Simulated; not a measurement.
# Optical response of CaS

Oldhamite (CaS), space group Fm3̄m (No. 225), with a = 5.686 Å. The response was computed with LDA, from independent transitions between the bands, on a mesh of 10 × 10 × 10 k-points with the bands interpolated in between, with Gaussian lines of 0.17 eV full width.

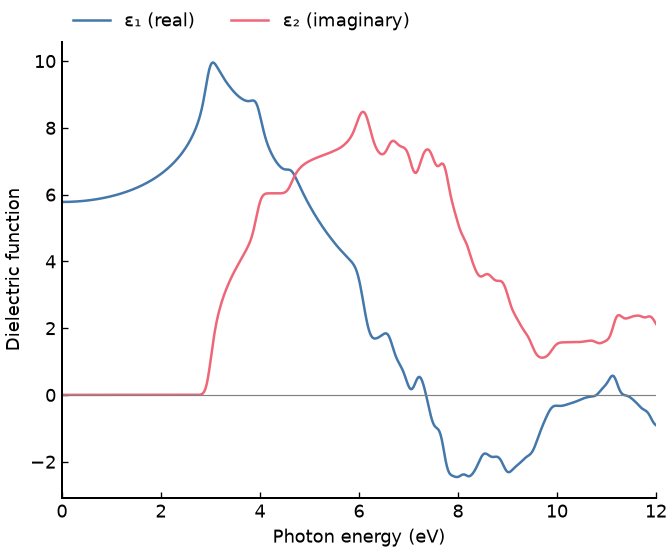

With the ions held still, the dielectric constant at zero frequency is 5.78; its root, 2.40, is the refractive index between the lattice vibrations and the gap. ε₂ is largest at 6.1 eV, where it reaches 8.48, with a further clear peak at 7.4 eV. ε₁ first turns negative at 7.4 eV. The smallest vertical gap is 2.96 eV; what little ε₂ shows below it comes from the line width.

Excitons are missing, so measured absorption is stronger near its onset. Local fields are left out too. The smallest gap of all, 2.14 eV, is indirect; the weak absorption that sets in there needs phonons and is missing here. LDA as a rule gives too small gaps, so direct absorption probably starts at a higher energy in the real crystal.

Run time: 5.9 s on 4 threads of Arm Neoverse V1, shared host (SCF, optical response and bands, LDA, CaS, 2 atoms, k-mesh 7×7×7, cutoff 420 eV, dense mesh 10×10×10).
